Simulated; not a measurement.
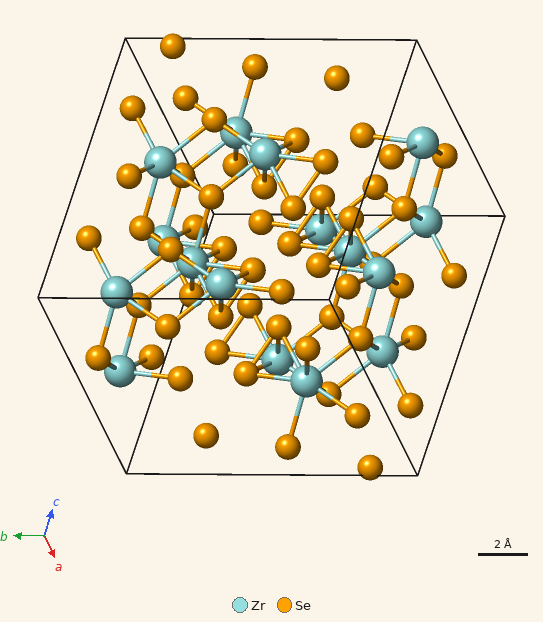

Fig. 1: The input geometry (ball-and-stick view of the cell of the calculation, seen at an oblique angle). An atom can appear more than once, as a periodic image. Near neighbours in the periodic cell (some may lie outside the picture): Zr has 8 Se at 2.72 to 2.87 Å; Se has 4 Zr at 2.72 to 2.87 Å; Se has 1 Se at 2.34 Å and 2 Zr at 2.73 to 2.74 Å.

## Run report: ZrSe₃, single-point calculation

System: ZrSe₃ (P2₁/m, 64 atoms in the cell).
Method: DFT PBE, scalar-relativistic, plane waves, PAW, no spin polarisation.

The structure derives from an entry of the Crystallography Open Database.

## Input file
```yaml
crystal:
  lattice:
    - [-4.181479, 3.7488, -9.363635]
    - [-6.640321, 3.7488, 9.363635]
    - [10.8218, 7.4976, 0.0]
  atoms:
    - { symbol: Zr, position: [0.66325, 0.31925, 0.13375] }
    - { symbol: Zr, position: [0.16325, 0.81925, 0.13375] }
    - { symbol: Zr, position: [0.91325, 0.56925, 0.38375] }
    - { symbol: Zr, position: [0.41325, 0.06925, 0.38375] }
    - { symbol: Zr, position: [0.16325, 0.81925, 0.63375] }
    - { symbol: Zr, position: [0.66325, 0.31925, 0.63375] }
    - { symbol: Zr, position: [0.41325, 0.06925, 0.88375] }
    - { symbol: Zr, position: [0.91325, 0.56925, 0.88375] }
    - { symbol: Zr, position: [0.83675, 0.18075, 0.36625] }
    - { symbol: Zr, position: [0.33675, 0.68075, 0.36625] }
    - { symbol: Zr, position: [0.08675, 0.43075, 0.61625] }
    - { symbol: Zr, position: [0.58675, 0.93075, 0.61625] }
    - { symbol: Zr, position: [0.33675, 0.68075, 0.86625] }
    - { symbol: Zr, position: [0.83675, 0.18075, 0.86625] }
    - { symbol: Zr, position: [0.58675, 0.93075, 0.11625] }
    - { symbol: Zr, position: [0.08675, 0.43075, 0.11625] }
    - { symbol: Se, position: [0.595, 0.149, 0.253] }
    - { symbol: Se, position: [0.095, 0.649, 0.253] }
    - { symbol: Se, position: [0.845, 0.399, 0.503] }
    - { symbol: Se, position: [0.345, 0.899, 0.503] }
    - { symbol: Se, position: [0.095, 0.649, 0.753] }
    - { symbol: Se, position: [0.595, 0.149, 0.753] }
    - { symbol: Se, position: [0.345, 0.899, 0.003] }
    - { symbol: Se, position: [0.845, 0.399, 0.003] }
    - { symbol: Se, position: [0.905, 0.351, 0.247] }
    - { symbol: Se, position: [0.405, 0.851, 0.247] }
    - { symbol: Se, position: [0.155, 0.601, 0.497] }
    - { symbol: Se, position: [0.655, 0.101, 0.497] }
    - { symbol: Se, position: [0.405, 0.851, 0.747] }
    - { symbol: Se, position: [0.905, 0.351, 0.747] }
    - { symbol: Se, position: [0.655, 0.101, 0.997] }
    - { symbol: Se, position: [0.155, 0.601, 0.997] }
    - { symbol: Se, position: [0.8615, 0.0355, 0.1765] }
    - { symbol: Se, position: [0.3615, 0.5355, 0.1765] }
    - { symbol: Se, position: [0.1115, 0.2855, 0.4265] }
    - { symbol: Se, position: [0.6115, 0.7855, 0.4265] }
    - { symbol: Se, position: [0.3615, 0.5355, 0.6765] }
    - { symbol: Se, position: [0.8615, 0.0355, 0.6765] }
    - { symbol: Se, position: [0.6115, 0.7855, 0.9265] }
    - { symbol: Se, position: [0.1115, 0.2855, 0.9265] }
    - { symbol: Se, position: [0.6385, 0.4645, 0.3235] }
    - { symbol: Se, position: [0.1385, 0.9645, 0.3235] }
    - { symbol: Se, position: [0.8885, 0.7145, 0.5735] }
    - { symbol: Se, position: [0.3885, 0.2145, 0.5735] }
    - { symbol: Se, position: [0.1385, 0.9645, 0.8235] }
    - { symbol: Se, position: [0.6385, 0.4645, 0.8235] }
    - { symbol: Se, position: [0.3885, 0.2145, 0.0735] }
    - { symbol: Se, position: [0.8885, 0.7145, 0.0735] }
    - { symbol: Se, position: [0.756, 0.925, 0.2845] }
    - { symbol: Se, position: [0.256, 0.425, 0.2845] }
    - { symbol: Se, position: [0.006, 0.175, 0.5345] }
    - { symbol: Se, position: [0.506, 0.675, 0.5345] }
    - { symbol: Se, position: [0.256, 0.425, 0.7845] }
    - { symbol: Se, position: [0.756, 0.925, 0.7845] }
    - { symbol: Se, position: [0.506, 0.675, 0.0345] }
    - { symbol: Se, position: [0.006, 0.175, 0.0345] }
    - { symbol: Se, position: [0.744, 0.575, 0.2155] }
    - { symbol: Se, position: [0.244, 0.075, 0.2155] }
    - { symbol: Se, position: [0.994, 0.825, 0.4655] }
    - { symbol: Se, position: [0.494, 0.325, 0.4655] }
    - { symbol: Se, position: [0.244, 0.075, 0.7155] }
    - { symbol: Se, position: [0.744, 0.575, 0.7155] }
    - { symbol: Se, position: [0.494, 0.325, 0.9655] }
    - { symbol: Se, position: [0.994, 0.825, 0.9655] }
basis:
  ecutwfc: 420
  fft_grid_basis: typed
kpoints:
  mp_grid: { grid: [1, 1, 1] }
hamiltonian:
  xc: pbe
  pseudopotentials: { kind: paw }
scf:
  occupations: { method: gaussian, width: 0.05 }
output:
  forces: true
  stress: false
  eigenvalues: true
  bader: false
  write_density: true
  volumetric_format: npy
```

Hardware: 8 threads of Arm Neoverse N1, 98 GiB of memory available, shared host.

Run as:
```bash
dft run input.yaml --threads 8 --pin off --max-ram 16384MiB --backend cpu --events-out ev --progress --plain --runs-dir out
```

## Output
```
Engine: dft, aarch64-unknown-linux-gnu
Pseudopotentials: kind: paw
Pseudopotential: Zr, paw, valence charge 12, recommended cutoff 420 eV (normal), Zr.paw
Pseudopotential: Se, paw, valence charge 16, recommended cutoff 420 eV (normal), Se.paw
Functional definition: PBE
  parameter kappa = 0.804
  parameter beta = 0.06672455060314922
  exchange = pbe_x(kappa = kappa, mu = beta*pi^2/3)
  correlation = pbe_c(beta = beta)
Crystal: 64 atoms, lattice volume = 1519.484 Å³
Basis set: ecut = 420 eV, 29655 PW (Γ), exchange–correlation on 150×162×180 points (8 copies of the dense FFT grid, shifted against one another)
Bands: 576, of which v1, the nominal top of the filled ones, is band 480 counted from 1 (479 counted from 0)
Symmetry: 16 space group operations
Space group: P21/m (ITA 11), of the structure as read, at distance tolerance 1.1e-4 Å
k-points: 1
Non-local potential: Zr, projectors of the file, l = 0: 3, l = 1: 2, l = 2: 2, l = 3: 2
Non-local potential: Se, projectors of the file, l = 0: 2, l = 1: 2, l = 2: 3, l = 3: 1
PAW form: soft (Blöchl's): semilocal exchange-correlation on the pseudo side does not see the compensation charge
PAW one-centre angular grid: Zr, 590 points (default); XC on 64 Gauss nodes
PAW one-centre angular grid: Se, 590 points (default); XC on 64 Gauss nodes
Initial density: superposition of atomic densities (neutral atoms: chi_scale 0, normalization atom), corrected by the library's trained network
Initial wavefunctions: pseudopotential atomic-orbital guess
Functional: x = pbe(κ = 0.804, μ = 0.2195149727645171), c = pbe(β = 0.06672455060314922)
SCF iter   1: F=—  HF=-329524.362844 eV  |F-HF|=—  |Δ(HF+E_count)|=         —  Δρ=4.01e-3  dr2=5.79e-1  ethr=1.77e-3  ⟨swp⟩=5.0  Hψ=1964  notcnv=0  defer=34
preconditioner: auto → Resta (q_TF=auto, 2.527 Å⁻¹)  ε∞=5.3  [insulator: Δε(μ)=0.510 eV  Ē_g=8.571 eV  σ=0.050 eV  W_gap=1.00  n_scr=412 (ndim 8)  ℏωp=17.9 eV  f_vac=0.061  D(μ)=0.00/eV (n_scr^D=0)  ε∞_Penn≈5.3]
SCF iter   2: F=—  HF=-329524.333576 eV  |F-HF|=—  |Δ(HF+E_count)|=   2.93e-2  Δρ=2.12e-3  dr2=5.02e-2  ethr=6.03e-5  ⟨swp⟩=2.0  Hψ=684  notcnv=0  defer=77
SCF iter   3: F=—  HF=-329524.351154 eV  |F-HF|=—  |Δ(HF+E_count)|=   1.76e-2  Δρ=9.06e-4  dr2=9.45e-3  ethr=5.23e-6  ⟨swp⟩=2.0  Hψ=647  notcnv=0  defer=57
automatic band count: iteration 3 solves 556 bands in place of 576: the levels show a gap, and the empty bands left out lie too high to hold charge; the band table lists the bands solved (type scf.n_extra_bands for more)
SCF iter   4: F=—  HF=-329524.356600 eV  |F-HF|=—  |Δ(HF+E_count)|=   5.45e-3  Δρ=1.90e-4  dr2=5.74e-4  ethr=9.85e-7  ⟨swp⟩=2.0  Hψ=648  notcnv=0  defer=57
SCF iter   5: F=—  HF=-329524.356855 eV  |F-HF|=—  |Δ(HF+E_count)|=   2.56e-4  Δρ=5.56e-5  dr2=4.84e-5  ethr=5.98e-8  ⟨swp⟩=2.0  Hψ=963  notcnv=0  defer=57
SCF iter   6: F=—  HF=-329524.357967 eV  |F-HF|=—  |Δ(HF+E_count)|=   1.11e-3  Δρ=2.28e-5  dr2=8.76e-6  ethr=5.04e-9  ⟨swp⟩=2.0  Hψ=968  notcnv=0  defer=57
SCF iter   7: F=—  HF=-329524.357973 eV  |F-HF|=—  |Δ(HF+E_count)|=   6.56e-6  Δρ=6.35e-6  dr2=9.49e-7  ethr=9.12e-10  ⟨swp⟩=2.0  Hψ=792  notcnv=0  defer=57
SCF iter   8: F=—  HF=-329524.357974 eV  |F-HF|=—  |Δ(HF+E_count)|=   4.74e-7  Δρ=2.82e-6  dr2=2.13e-7  ethr=9.89e-11  ⟨swp⟩=2.0  Hψ=952  notcnv=0  defer=57
SCF iter   9: F=-329524.357974 eV  HF=-329524.357974 eV  |F-HF|=1.82e-8  |Δ(HF+E_count)|=   4.77e-8  Δρ=1.09e-6  dr2=2.43e-8  ethr=1.04e-11  ⟨swp⟩=9.0  Hψ=2339  notcnv=0
SCF 1 converged in 9 iterations: F = -329524.357974 eV  dr2 = 2.43e-8
  greatest PAW one-centre occupation: 1.000 electrons in one spin orbital (limit 2), on the Se atom at site 47 (counted from 0), in its partial waves of l = 2
SCF converged after 9 iterations
Free energy (F): -329524.357974 eV
Harris-Foulkes:  -329524.357974 eV  (|F-HF|=1.82e-8)
Internal energy: -329524.357974 eV  (E = F + TS)
E sigma→0 (E₀):  -329524.357974 eV
Entropy (-TS):   -0.000000 eV (-0.000 meV/atom)
Fermi energy:    9.795309 eV
--- Per-component energies (eV) ---
  E_band       = -19630.991209
  E_kinetic    = 11054.212081
  E_local      = -131302.417242  (includes V_loc(G=0)·N_el)
  E_nonlocal   = -27330.462747
  E_hartree    = 63262.121212
  E_xc         = -7622.450526
  E_vxc        = -7812.287513  (∫ρ·V_xc dr)
  E_paw        = -138998.047372  (= ΣΔE_a)
  E_vpaw       = 9235.744158  (= ΣTr[D̂ρ^β])
  E_aug_tail   = -0.028303  (compensation charges beyond the density's cutoff)
  E_ewald      = -98587.285077
  E_smearing   = -0.000000  (= −TS)
  E_closure    = -0.000000  (closes the sum)
  Σ components = -329524.357974   (vs F -329524.357974, Δ=0.00e0)
--- Forces (eV/Å), atoms counted from 1 ---
  atom   1  Zr     0.01591448     0.00437084     0.16334518
  atom   2  Zr     0.01591448     0.00437084     0.16334518
  atom   3  Zr     0.01591448     0.00437084     0.16334518
  atom   4  Zr     0.01591448     0.00437084     0.16334518
  atom   5  Zr     0.01591448     0.00437084     0.16334518
  atom   6  Zr     0.01591448     0.00437084     0.16334518
  atom   7  Zr     0.01591448     0.00437084     0.16334518
  atom   8  Zr     0.01591448     0.00437084     0.16334518
  atom   9  Zr    -0.01591448    -0.00437084    -0.16334518
  atom  10  Zr    -0.01591448    -0.00437084    -0.16334518
  atom  11  Zr    -0.01591448    -0.00437084    -0.16334518
  atom  12  Zr    -0.01591448    -0.00437084    -0.16334518
  atom  13  Zr    -0.01591448    -0.00437084    -0.16334518
  atom  14  Zr    -0.01591448    -0.00437084    -0.16334518
  atom  15  Zr    -0.01591448    -0.00437084    -0.16334518
  atom  16  Zr    -0.01591448    -0.00437084    -0.16334518
  atom  17  Se     0.03691834     0.03151866     0.29464876
  atom  18  Se     0.03691834     0.03151866     0.29464876
  atom  19  Se     0.03691834     0.03151866     0.29464876
  atom  20  Se     0.03691834     0.03151866     0.29464876
  atom  21  Se     0.03691834     0.03151866     0.29464876
  atom  22  Se     0.03691834     0.03151866     0.29464876
  atom  23  Se     0.03691834     0.03151866     0.29464876
  atom  24  Se     0.03691834     0.03151866     0.29464876
  atom  25  Se    -0.03691834    -0.03151866    -0.29464876
  atom  26  Se    -0.03691834    -0.03151866    -0.29464876
  atom  27  Se    -0.03691834    -0.03151866    -0.29464876
  atom  28  Se    -0.03691834    -0.03151866    -0.29464876
  atom  29  Se    -0.03691834    -0.03151866    -0.29464876
  atom  30  Se    -0.03691834    -0.03151866    -0.29464876
  atom  31  Se    -0.03691834    -0.03151866    -0.29464876
  atom  32  Se    -0.03691834    -0.03151866    -0.29464876
  atom  33  Se    -0.33739424    -0.00431241    -0.05610270
  atom  34  Se    -0.33739424    -0.00431241    -0.05610270
  atom  35  Se    -0.33739424    -0.00431241    -0.05610270
  atom  36  Se    -0.33739424    -0.00431241    -0.05610270
  atom  37  Se    -0.33739424    -0.00431241    -0.05610270
  atom  38  Se    -0.33739424    -0.00431241    -0.05610270
  atom  39  Se    -0.33739424    -0.00431241    -0.05610270
  atom  40  Se    -0.33739424    -0.00431241    -0.05610270
  atom  41  Se     0.33739424     0.00431241     0.05610270
  atom  42  Se     0.33739424     0.00431241     0.05610270
  atom  43  Se     0.33739424     0.00431241     0.05610270
  atom  44  Se     0.33739424     0.00431241     0.05610270
  atom  45  Se     0.33739424     0.00431241     0.05610270
  atom  46  Se     0.33739424     0.00431241     0.05610270
  atom  47  Se     0.33739424     0.00431241     0.05610270
  atom  48  Se     0.33739424     0.00431241     0.05610270
  atom  49  Se     0.32603104    -0.01823796    -0.06079682
  atom  50  Se     0.32603104    -0.01823796    -0.06079682
  atom  51  Se     0.32603104    -0.01823796    -0.06079682
  atom  52  Se     0.32603104    -0.01823796    -0.06079682
  atom  53  Se     0.32603104    -0.01823796    -0.06079682
  atom  54  Se     0.32603104    -0.01823796    -0.06079682
  atom  55  Se     0.32603104    -0.01823796    -0.06079682
  atom  56  Se     0.32603104    -0.01823796    -0.06079682
  atom  57  Se    -0.32603104     0.01823796     0.06079682
  atom  58  Se    -0.32603104     0.01823796     0.06079682
  atom  59  Se    -0.32603104     0.01823796     0.06079682
  atom  60  Se    -0.32603104     0.01823796     0.06079682
  atom  61  Se    -0.32603104     0.01823796     0.06079682
  atom  62  Se    -0.32603104     0.01823796     0.06079682
  atom  63  Se    -0.32603104     0.01823796     0.06079682
  atom  64  Se    -0.32603104     0.01823796     0.06079682
  max |Σ_I F_I| component: 4.44e-16 eV/Å
--- Band table (eV) ---
  k-point 0: bands = ["-39.4641", "-39.4636", "-39.4635", "-39.4634", "-39.4609", "-39.4609", "-39.4609", "-39.4609", "-39.4606", "-39.4606", ... 346 levels left out ..., "4.6079", "4.6091", "4.6837", "4.6842", "4.7016", "4.7016", "4.7492", "4.7492", "4.8238", "4.8604", "4.8604", "4.9694", "5.0367", "5.0367", "5.0764", "5.0764", "5.1257", "5.1778", "5.2181", "5.2181", "5.2979", "5.3122", "5.3122", "5.5105", "5.5105", "5.5907", "5.5909", "5.6538", "5.6538",
      "5.6646", "5.6649", "5.8422", "5.8422", "5.9359", "5.9359", "5.9413", "5.9415", "5.9491", "6.0434", "6.0734", "6.0734", "6.1643", "6.1643", "6.1763", "6.1763", "6.4492", "6.5736", "6.5740", "6.6026", "6.6104", "6.6613", "6.6633", "6.7181", "6.7820", "6.7820", "6.8079", "6.8079", "6.8794", "6.8794", "6.8803", "6.8805", "6.9434", "6.9434", "7.0882", "7.0882", "7.1192", "7.2683", "7.2683", "7.2719",
      "7.2719", "7.2827", "7.2832", "7.3631", "7.3632", "7.4846", "7.6210", "7.6285", "7.6692", "7.6692", "7.6768", "7.6775", "7.7160", "7.7165", "7.7750", "7.7750", "7.7955", "7.7959", "7.9444", "8.0022", "8.0481", "8.0481", "8.1378", "8.1378", "8.1604", "8.2094", "8.2094", "8.2228", "8.2228", "8.2860", "8.2865", "8.3672", "8.3672", "8.4643", "8.4646", "8.4826", "8.4826", "8.5092", "8.5816", "8.5816",
      "8.6633", "8.6633", "8.7259", "8.7287", "8.7287", "8.7604", "8.7649", "8.7649", "8.9045", "8.9252", "9.0197", "9.1505", "9.1815", "9.4979", "9.6002", "9.9904", "10.2071", "10.2162", "10.2163", "10.3232", "10.7000", "10.8164", "10.9148", "11.5379", "11.5379", "11.5923", "11.5923", "11.6196", "11.6196", "11.7020", "11.7020", "11.7397", "11.7397", "11.7820", "11.7834", "11.8430", "11.8430", "11.9447", "11.9447", "11.9869",
      "11.9869", "12.0864", "12.0872", "12.0877", "12.0885", "12.1643", "12.1643", "12.2024", "12.2024", "12.2949", "12.4630", "12.4630", "12.4680", "12.4682", "12.4991", "12.5095", "12.5095", "12.5521", "12.5521", "12.5801", "12.5801", "12.6678", "12.7102", "12.7102", "12.7783", "12.8056", "12.8589", "12.8967", "12.8967", "12.9128", "12.9131", "12.9577", "12.9590", "13.1049", "13.1049", "13.1215", "13.1696", "13.1758", "13.2420", "13.2420",
      "13.2616", "13.2616", "13.5010", "13.6073", "13.6073", "13.6371", "13.6373", "13.6497", "13.6497", "13.6619", "13.7516"]
```

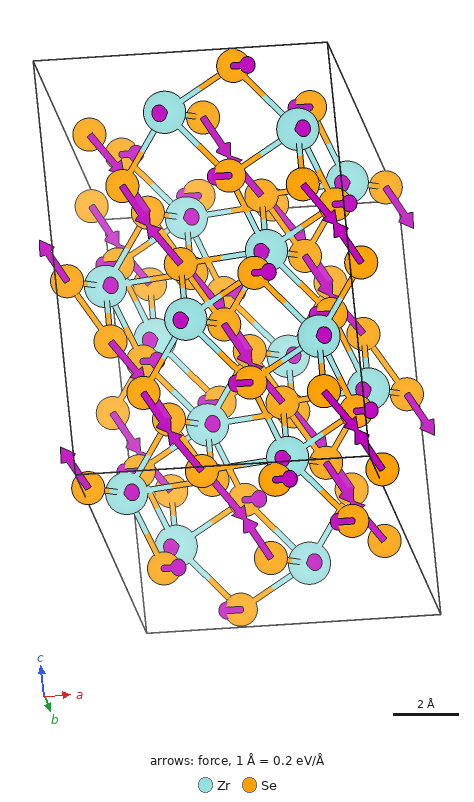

Fig. 2: Forces on the atoms as pink arrows (ball-and-stick view of the cell of the calculation, seen at an oblique angle). The largest act on Se33, Se34, Se35, Se36, Se37, Se38 and 10 more (0.34 eV/Å); Se49, Se50, Se51, Se52, Se53, Se54 and 10 more (0.33 eV/Å); Se17, Se18, Se19, Se20, Se21, Se22 and 10 more (0.30 eV/Å); all 16 Zr atoms (0.16 eV/Å). Atoms are counted from 1 in the order of the input and aren't labelled in the picture. 

## Results in brief

```tsv
quantity	value
outcome	converged
space group (tolerance 0.01 Å)	P2₁/m (11)
electrons treated	960
free energy	−329524.3580 eV
Fermi energy	9.795 eV
gap on the k-point mesh	0.39 eV
largest force (length of the vector)	0.342 eV/Å
wall time	26 s (CPU time 2.8 min)
peak memory	2.5 GiB
```

## Notes

So coarse a mesh can miss the band edges, so the true gap of this method can be much smaller, or zero. The k-point mesh is coarse for a cell of this size, so the results may not be converged.
